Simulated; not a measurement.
# GdCd2: parallel and opposed starts, part 2 of 2

Wanted: the moments of GdCd2 and the energy of each order that was tried.

Plane-wave spin-polarised DFT; first run at LDA with U = 4.8 eV on Gd f; each input names its own settings.

So far, largest site moment (μB): step 2 (run 1 (ferro +)) 7.28; step 3 (run 2 (antiferro q=(0,1/2,0) +−)) 7.26.

In doubt: couplings from runs with rigid moments are approximate, which bears on exchange couplings and what follows from them.

## Step 4: Start 3: antiferro q=(0,1/2,1/2) +−

Level of this step: LDA with U = 4.8 eV on Gd f; plane-wave spin-polarised DFT, collinear, default PAW files, self-consistent single point.

A self-consistent run from these starting moments shows which magnetic state they lead to.

The cell is doubled to 6 atoms to hold this order.

This run holds the same structure in another cell (c 3.481 → 6.063 Å, α 90.0 → 35.0°, β 90.0 → 114.2°).

File input.yaml:

```yaml
crystal:
  lattice:
    - [4.9646396048, 0.0, 0.0]
    - [-4.9646396048, 8.5990080368, 0.0]
    - [-2.4823198024, 4.2995040184, 3.4808024]
  atoms:
    - { symbol: Gd, position: [0.0, 0.0, 0.0], spin: 7.0 }
    - { symbol: Gd, position: [0.0, 0.5, 0.0], spin: -7.0 }
    - { symbol: Cd, position: [0.66666667, 0.916666665, 0.5] }
    - { symbol: Cd, position: [0.66666667, 0.416666665, 0.5] }
    - { symbol: Cd, position: [0.33333333, 0.083333335, 0.5] }
    - { symbol: Cd, position: [0.33333333, 0.583333335, 0.5] }
magnetization:
  spin_polarized: true
kpoints:
  mp_grid: { grid: [11, 11, 11] }
hamiltonian:
  xc: lda
  hubbard: { sites: [{ species: Gd, l: f, u_eff: 4.8 }] }
scf:
  occupations: { method: fermi_dirac, width: 0.1 }
  lower_state_search: "off"
checkpoint:
  write: ground.run
  compress: false
  write_wavefunctions: false
  write_every: 100000
```

Started as:

```sh
dft run input.yaml --threads 2 --pin off --max-ram 5120MiB --backend cpu --events-out ev --progress --plain --runs-dir out
```

Numbers of over 12 decimals in the logs are rounded to 6 here.

The program printed:

```text
[...]
Crystal: 6 atoms, lattice volume = 148.599 Å³
Basis set: ecut = 420 eV, 2917 PW (Γ)
Bands: 78, of which v1, the nominal top of the filled ones, is band 58 counted from 1 (57 counted from 0)
Symmetry: 8 space group operations
[...]
k-points: 216 of 1331
[...]
Starting moments: Σ|m| = 14 μB on 2 of 6 sites
[...]
Per-site moments (μB) at R_I (Å): [(7.187466, 1.383252), (-7.187466, 1.383252), (4.838978608099628e-16, 1.182364), (-6.969975868552555e-16, 1.182364), (6.574771901487964e-16, 1.182364), (-8.15567170239277e-16, 1.182364)]
Free energy (F): -50727.027275 eV
[...]
Internal energy: -50726.874544 eV  (E = F + TS)
E sigma→0 (E₀):  -50726.950910 eV
Entropy (-TS):   -0.152731 eV (-25.455 meV/atom)
Fermi energy:    13.534965 eV
[...]
Occupation matrices written to <dir>
[key lines of the parts left out:]
SCF converged after 15 iterations
Magnetization: 0.0000 μB (58.0000 up, 58.0000 down)
```

Elapsed: 1.7 min, on 2 threads of Arm Neoverse V2, shared host; peak memory 3.2 GiB; 3.4 min of CPU time.

Site moment by atom:

| atom | site moment (μB) |
| --- | --- |
| Gd1 | 7.19 |
| Gd2 | -7.19 |
| Cd3 | 0.00 |
| Cd4 | 0.00 |
| Cd5 | 0.00 |
| Cd6 | 0.00 |

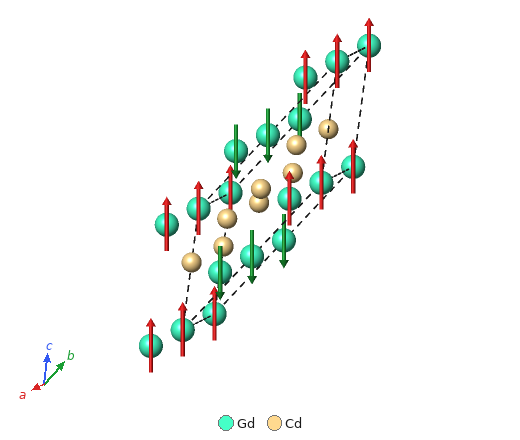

Site moment as arrows, the longest 7.19 μB. Up and down stand for the sign. Arrows give size and sign along the axis of quantisation, drawn up and down the page. The two directions have two colours. 2×1×1 cells are drawn. Some periodic images of atoms are drawn too.

The run ends antiferromagnetic, with moments up to 7.19 μB, 8.49 meV an atom above the first run in free energy.

## Step 5: Run 4 (antiferro q=(0,0,1/2) +−)

The cell is doubled to 6 atoms to hold this order.

This run holds the same structure in another cell (b 9.929 → 4.965 Å, c 6.063 → 6.962 Å, α 35.0 → 90.0°, β 114.2 → 90.0°).

input.yaml, the sections that differ from step 4:

```yaml
crystal:
  lattice:
    - [4.9646396048, 0.0, 0.0]
    - [-2.4823198024, 4.2995040184, 0.0]
    - [0.0, 0.0, 6.9616048]
  atoms:
    - { symbol: Gd, position: [0.0, 0.0, 0.0], spin: 7.0 }
    - { symbol: Gd, position: [0.0, 0.0, 0.5], spin: -7.0 }
    - { symbol: Cd, position: [0.66666667, 0.33333333, 0.25] }
    - { symbol: Cd, position: [0.66666667, 0.33333333, 0.75] }
    - { symbol: Cd, position: [0.33333333, 0.66666667, 0.25] }
    - { symbol: Cd, position: [0.33333333, 0.66666667, 0.75] }
kpoints:
  mp_grid: { grid: [10, 10, 6] }
# magnetization, hamiltonian, scf, checkpoint: as in step 4
```

The program printed:

```text
[...]
Crystal: 6 atoms, lattice volume = 148.599 Å³
Basis set: ecut = 420 eV, 2909 PW (Γ)
Bands: 78, of which v1, the nominal top of the filled ones, is band 58 counted from 1 (57 counted from 0)
Symmetry: 24 space group operations
[...]
k-points: 56 of 600
[...]
Starting moments: Σ|m| = 14 μB on 2 of 6 sites
[...]
Per-site moments (μB) at R_I (Å): [(7.168957, 1.383252), (-7.168957, 1.383252), (-4.2719187897523996e-16, 1.182364), (3.8399711041708704e-16, 1.182364), (-4.326394906846702e-17, 1.182364), (1.653838770371678e-17, 1.182364)]
Free energy (F): -50727.015413 eV
[...]
Internal energy: -50726.864988 eV  (E = F + TS)
E sigma→0 (E₀):  -50726.940201 eV
Entropy (-TS):   -0.150425 eV (-25.071 meV/atom)
Fermi energy:    13.543285 eV
[...]
Occupation matrices written to <dir>
[key lines of the parts left out:]
SCF converged after 14 iterations
Magnetization: 0.0000 μB (58.0000 up, 58.0000 down)
```

It took 34 s on 2 threads; peak memory 1.2 GiB.

The run ends antiferromagnetic, with moments up to 7.17 μB, 10.5 meV an atom above the first run in free energy.

## Step 6: Energies of the orders

Lowest of the starts tried; no proof of the ground state. Ranking, by row:

| typed order | final state | order kept | energy over the lowest (meV an atom) | energy (meV a magnetic atom) | largest moment (μB) | net moment (μB a cell) | atoms |
| --- | --- | --- | --- | --- | --- | --- | --- |
| ferro + | ferromagnetic | yes | 0 | 0 | 7.278 | 7.562 | 3 |
| antiferro q=(0,1/2,0) +- | antiferromagnetic | yes | 2.168 | 6.505 | 7.265 | 0 | 6 |
| antiferro q=(0,1/2,1/2) +- | antiferromagnetic | yes | 8.488 | 25.46 | 7.187 | 0 | 6 |
| antiferro q=(0,0,1/2) +- | antiferromagnetic | yes | 10.46 | 31.39 | 7.169 | 0 | 6 |

## Step 7: Do the couplings give these energies?

Couplings from a run on the lowest state (rigid moments), the nearest shells, then any above a tenth of the largest J:

| pair | distance (Å) | mean J (meV) | range within the shell (meV) |
| --- | --- | --- | --- |
| Gd–Gd | 3.48 | 9.32 | 0 |
| Gd–Gd | 4.96 | 0.353 | 0 |
| Gd–Gd | 6.06 | 0.325 | 0 |
| Gd–Gd | 6.96 | -0.909 | 0 |
| Gd–Gd | 8.55 | -0.00224 | 0 |
| Gd–Gd | 8.60 | -0.323 | 0 |
| Gd–Gd | 9.28 | 0.0435 | 0 |
| Gd–Gd | 9.93 | -0.142 | 0 |

With E = −Σ J e·e over ordered pairs, summed pair by pair out to 11.06 Å, the orders cost (meV a magnetic atom):

| typed order | self-consistent | from the couplings |
| --- | --- | --- |
| ferro + | 0.0 | 0.0 |
| antiferro q=(0,1/2,0) +- | 6.5 | 6.8 |
| antiferro q=(0,1/2,1/2) +- | 25.5 | 38.0 |
| antiferro q=(0,0,1/2) +- | 31.4 | 43.1 |

## Step 8: Summary of results

| Item | Value |
| --- | --- |
| lowest state found | ferromagnetic (typed ferro +) |
| largest site moment in that state | 7.28 μB |
| net moment a cell in that state | 7.56 μB |
| next state | antiferromagnetic, 6.50 meV a magnetic atom higher |

In words: Of the runs that finished, the ferromagnetic state from the start «ferro +» lies lowest, with moments up to 7.28 μB, 6.5 meV a magnetic atom below the next, an antiferromagnetic state. The moments on Gd change by no more than 2 % between the orders, so they keep their size. The couplings rank the orders as the self-consistent runs do; the largest miss is 12.6 meV, on an order at 25.5 meV.

**Limits.** The k meshes of the cells are not all equivalent, which blurs small differences. Only free energies at a smearing of 0.1 eV are compared; with states at the Fermi level the differences shift at zero width. Only 4 distinct end states were reached, which is no proof of the ground state: further patterns and wavevectors are not in the ranking. The cell is a computed entry of a database, at its computed volume; whether it is the phase that this substance takes at low temperature was not checked, so the results belong to this structure alone. The program's own search for lower states was off in the run that this rests on. The 4f shell is half filled, so it carries no orbital moment to first order.

[Logs and program files are shortened in this print: banners, set-up blocks, solver, clock and traceback lines can be left out without a mark of their own.]

[Logs are printed without paths, hosts, clocks, repeated set-up lines and the standing remarks that a program may print on its own settings, such as how far it seeks lower states.]

[Hosts, paths, dates, database ids (printed as entryN), source tags and the programs' standing remarks are cut or masked in the printed files.]

[Where a cell is said to come from a database of computed structures, the database is the Materials Project.]
